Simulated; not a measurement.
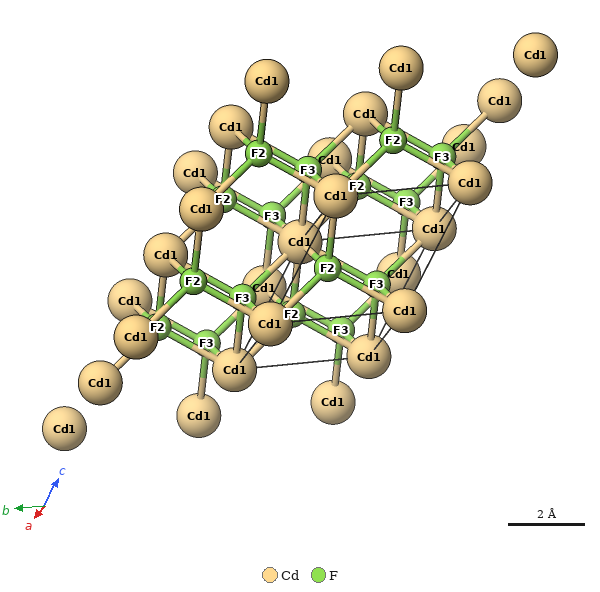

The structure (ball-and-stick view of the reduced cell, repeated 2 × 2 × 2, seen at an oblique angle; atoms are numbered from 1 in the order of the input). An atom can appear more than once, as a periodic image.

CdF2: single-point calculation

- system: CdF2 (3 atoms in the cell)
- method: DFT r2SCAN, scalar-relativistic, plane waves, PAW, no spin polarisation

The structure derives from an entry of the Crystallography Open Database. It belongs to a series of runs on one base structure; here: strain +0.0250 x Voigt [1, -1, 0, 0, 0, 0], atoms carried along. Figures and captions count atoms from 1; the log counts them from 0 in places.

## The input
```yaml
crystal:
  lattice:
    - [0.0, 2.62665, 2.694]
    - [2.76135, 0.0, 2.694]
    - [2.76135, 2.62665, 0.0]
  atoms:
    - { symbol: Cd, position: [0.0, 0.0, 0.0] }
    - { symbol: F, position: [0.25, 0.25, 0.25] }
    - { symbol: F, position: [0.75, 0.75, 0.75] }
basis:
  ecutwfc: 500
kpoints:
  mp_grid: { grid: [8, 8, 8] }
hamiltonian:
  xc: r2scan
scf:
  occupations: { method: gaussian, width: 0.05 }
output:
  forces: true
  stress: true
  eigenvalues: true
  write_density: true
  write_potential: true
  elf: true
  volumetric_format: npy
```

Hardware: 1 thread of Oxide Virtual Turin-like (Zen 5), 32 GiB of memory available, shared host.

Command:
```bash
dft run input.yaml --threads 1 --pin off --max-ram 2560MiB --backend cpu --events-out ev --progress --plain --runs-dir out
```

## What the program printed
```
Engine: dft, x86_64-unknown-linux-gnu
Pseudopotentials: kind: paw
Pseudopotential: Cd, paw, valence charge 20, recommended cutoff 500 eV (meta_gga), Cd.paw
Pseudopotential: F, paw, valence charge 7, recommended cutoff 500 eV (meta_gga), F.paw
Functional definition: r2SCAN
  parameter k0 = 0.174
  parameter k1 = 0.065
  parameter a1 = 4.9479
  exchange = r2scan_x(k0 = k0, k1 = k1, a1 = a1)
  correlation = r2scan_c
Crystal: 3 atoms, lattice volume = 39.080 Å³
Basis set: ecut = 500 eV, 967 PW (Γ), exchange–correlation on 120×120×120 points (64 copies of the dense FFT grid, shifted against one another)
Bands: 21, of which v1, the nominal top of the filled ones, is band 17 counted from 1 (16 counted from 0)
Symmetry: 8 space group operations
Space group: Fmmm (ITA 69), of the structure as read, at distance tolerance 3.4e-5 Å
k-points: 95 of 512
Non-local potential: Cd, projectors of the file, l = 0: 3, l = 1: 2, l = 2: 2, l = 3: 1
Non-local potential: F, projectors of the file, l = 0: 2, l = 1: 2, l = 2: 1
PAW form: soft (Blöchl's): semilocal exchange-correlation on the pseudo side does not see the compensation charge
PAW frozen core: Cd, regenerated for the run's functional (the file was generated under x = pbe(κ = 0.804, μ = 0.2195149727645171), c = pbe(β = 0.06672455060314922))
PAW frozen core: F, regenerated for the run's functional (the file was generated under x = pbe(κ = 0.804, μ = 0.2195149727645171), c = pbe(β = 0.06672455060314922))
PAW one-centre angular grid: Cd, 590 points (default); XC on 160 Gauss nodes
PAW one-centre angular grid: F, 302 points (default); XC on 160 Gauss nodes
Initial density: superposition of atomic densities (neutral atoms: chi_scale 0, normalization atom), corrected by the library's trained network
Initial wavefunctions: pseudopotential atomic-orbital guess
Functional: x = r2scan, c = r2scan; τ floored in thin density (d = 2e-4 eV/Å³)
SCF iter   1: F=—  HF=-9889.330813 eV  |F-HF|=—  |Δ(HF+E_count)|=         —  Δρ=1.09e-2  dr2=3.60e-2  dr2_τ=7.63e-2  ethr=1.77e-3  ⟨swp⟩=5.8  Hψ=8178  notcnv=0
preconditioner: auto → none  [insulator: Δε(μ)=3.880 eV  Ē_g=17.711 eV  σ=0.050 eV  W_gap=1.00  n_scr=14 (ndim 8)  ℏωp=30.3 eV  f_vac=0.141  D(μ)=0.00/eV (n_scr^D=0)  ε∞_Penn≈3.9]
SCF iter   2: F=—  HF=-9889.360571 eV  |F-HF|=—  |Δ(HF+E_count)|=   2.98e-2  Δρ=6.27e-3  dr2=4.71e-3  dr2_τ=1.67e-3  ethr=1.06e-4  ⟨swp⟩=2.0  Hψ=4370  notcnv=0
SCF iter   3: F=—  HF=-9889.360195 eV  |F-HF|=—  |Δ(HF+E_count)|=   3.76e-4  Δρ=2.38e-3  dr2=9.33e-4  dr2_τ=2.46e-4  ethr=1.39e-5  ⟨swp⟩=2.0  Hψ=3478  notcnv=0
SCF iter   4: F=—  HF=-9889.360257 eV  |F-HF|=—  |Δ(HF+E_count)|=   6.19e-5  Δρ=8.84e-4  dr2=1.53e-4  dr2_τ=1.96e-5  ethr=2.75e-6  ⟨swp⟩=2.1  Hψ=3016  notcnv=0
SCF iter   5: F=—  HF=-9889.360248 eV  |F-HF|=—  |Δ(HF+E_count)|=   9.22e-6  Δρ=1.49e-4  dr2=4.39e-6  dr2_τ=9.69e-7  ethr=4.50e-7  ⟨swp⟩=2.8  Hψ=3641  notcnv=0
SCF iter   6: F=—  HF=-9889.360247 eV  |F-HF|=—  |Δ(HF+E_count)|=   1.05e-6  Δρ=3.51e-5  dr2=3.63e-7  dr2_τ=2.90e-8  ethr=1.29e-8  ⟨swp⟩=2.5  Hψ=3366  notcnv=0
SCF iter   7: F=-9889.360247 eV  HF=-9889.360247 eV  |F-HF|=2.31e-9  |Δ(HF+E_count)|=   2.86e-8  Δρ=4.47e-6  dr2=5.58e-9  dr2_τ=5.09e-10  ethr=2.94e-10  ⟨swp⟩=8.3  Hψ=12128  notcnv=0
SCF 1 converged in 7 iterations: F = -9889.360247 eV  dr2 = 5.58e-9
  greatest PAW one-centre occupation: 1.003 electrons in one spin orbital (limit 2), on the Cd atom at site 0 (counted from 0), in its partial waves of l = 1
SCF converged after 7 iterations
Free energy (F): -9889.360247 eV
Harris-Foulkes:  -9889.360247 eV  (|F-HF|=2.31e-9)
Internal energy: -9889.360247 eV  (E = F + TS)
E sigma→0 (E₀):  -9889.360247 eV
Fermi energy:    7.799978 eV
--- Per-component energies (eV) ---
  E_band       = -519.249570
  E_kinetic    = 922.492290
  E_local      = -4238.859048  (includes V_loc(G=0)·N_el)
  E_nonlocal   = 184.169971
  E_hartree    = 1880.776977
  E_xc         = -326.090053
  E_vxc        = -476.251009  (∫ρ·V_xc dr)
  E_paw        = -4515.866883  (= ΣΔE_a)
  E_vpaw       = -705.960051  (= ΣTr[D̂ρ^β])
  E_aug_tail   = 0.002125  (compensation charges beyond the density's cutoff)
  E_vtau       = 33.605608  (kinetic-family band-sum trace: ∫τ·v_τ [+ j·A + Jᵃ·Aᵃ] dr)
  E_ewald      = -3795.358071
  E_core_change = -0.627554  (= ΣΔE_core)
  E_smearing   = -0.000000  (= −TS)
  E_closure    = 0.000000  (closes the sum)
  Σ components = -9889.360247   (vs F -9889.360247, Δ=0.00e0)
--- Forces (eV/Å), atoms counted from 1 ---
  atom   1  Cd     0.00000000     0.00000000     0.00000000
  atom   2  F     -0.00000000     0.00000000     0.00000000
  atom   3  F      0.00000000     0.00000000     0.00000000
  max |Σ_I F_I| component: 3.16e-30 eV/Å
--- Stress (GPa, compression-positive) ---
       -2.828834       0.000000       0.000000
        0.000000       3.040706       0.000000
        0.000000       0.000000       0.024037
  P = ⅓ Tr σ = 0.0786 GPa (0.786 kbar)
--- Band table (eV; the first three rows and the last of 95) ---
  k-point 0: bands = ["-95.0493", "-55.2632", "-55.2531", "-55.2421", "-16.0363", "-14.9677", "0.2337", "0.2508", "0.2599", "1.4459", "1.4625", "4.6956", "4.9017", "5.1239", "5.2912", "5.3772", "5.4488", "9.6659", "19.4715", "19.5362", "19.6075"]
  k-point 1: bands = ["-95.0492", "-55.2634", "-55.2532", "-55.2423", "-15.9886", "-15.0104", "0.2966", "0.3171", "0.4147", "1.4294", "1.4434", "4.3984", "4.7328", "4.9210", "5.2501", "5.3849", "5.4253", "10.2249", "18.6954", "19.7631", "19.8129"]
  k-point 2: bands = ["-95.0492", "-55.2638", "-55.2536", "-55.2426", "-15.8586", "-15.1263", "0.4253", "0.4613", "0.8593", "1.4207", "1.4224", "3.7421", "4.4623", "4.5881", "4.7771", "5.4244", "5.4324", "11.5294", "17.4039", "20.4032", "20.4559"]
  k-point 94: bands = ["-95.0492", "-55.2643", "-55.2556", "-55.2429", "-15.5918", "-15.3236", "0.4849", "1.1251", "1.2779", "1.5574", "1.7501", "2.8392", "2.8499", "3.0141", "5.3752", "5.7247", "5.8958", "14.8133", "16.4427", "18.1037", "20.8909"]
```

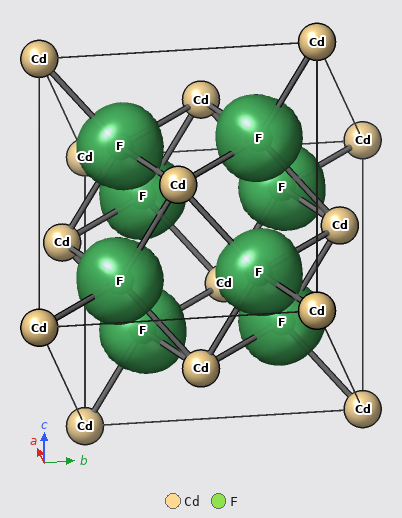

Isosurface of the ELF at 0.65 (green), seen at an oblique angle. Only the valence region is drawn (cores and ρ < 0.01 e/Å³ removed). Sticks mark near contacts. The outline is the cell set on symmetry axes. Profiles from the grid: Cd–F (2.33 Å): the ELF peaks at about 0.80 in the valence shell of F, 0.6 Å from its nucleus, and drops to about 0.05 between the two atoms, as expected for ionic bonding with no shared pair. The fields are those of the smooth PAW valence density.

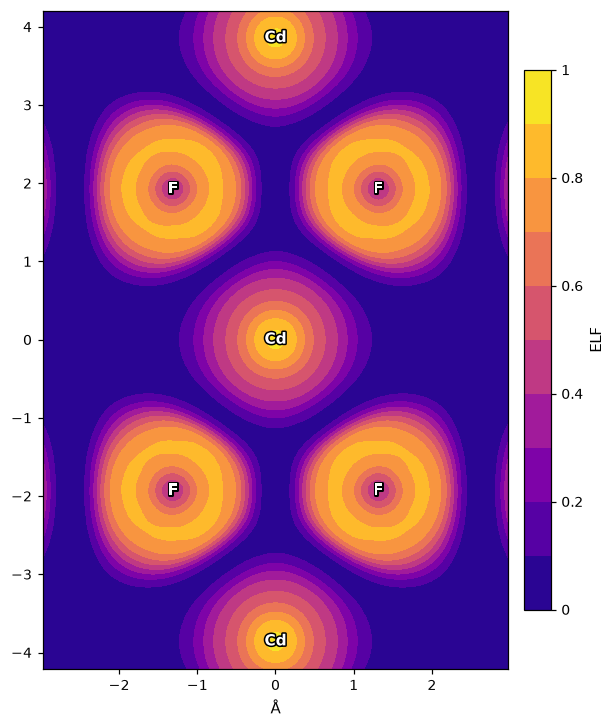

ELF on the (011̄) plane of the conventional cell. Cd–F (2.33 Å): the ELF is about 0.05 at the midpoint (ionic bonding with no shared pair). The strong features right at Cd lie inside the PAW spheres (semicore, d or f shells) and say nothing about bonding.

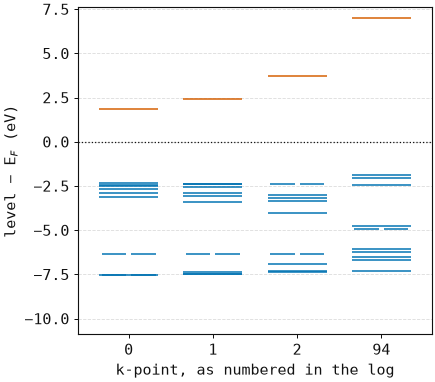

Kohn–Sham levels near the Fermi level (dotted) at the few k-points that the log prints; levels within 0.02 eV of each other stand side by side. Among these points the highest filled and lowest empty levels are 3.77 eV apart; the gap on the full mesh, 3.73 eV, has an edge at a point that isn't printed.

## Results in brief

- outcome: converged
- space group (tolerance 0.01 Å): Fmmm (69)
- electrons treated: 34
- free energy: −9889.3602 eV
- Fermi energy: 7.800 eV
- gap on the k-point mesh: 3.73 eV
- pressure: 0.08 GPa
- largest force (length of the vector): under 0.001 eV/Å
- wall time: 5.1 s
- peak memory: 0.51 GiB
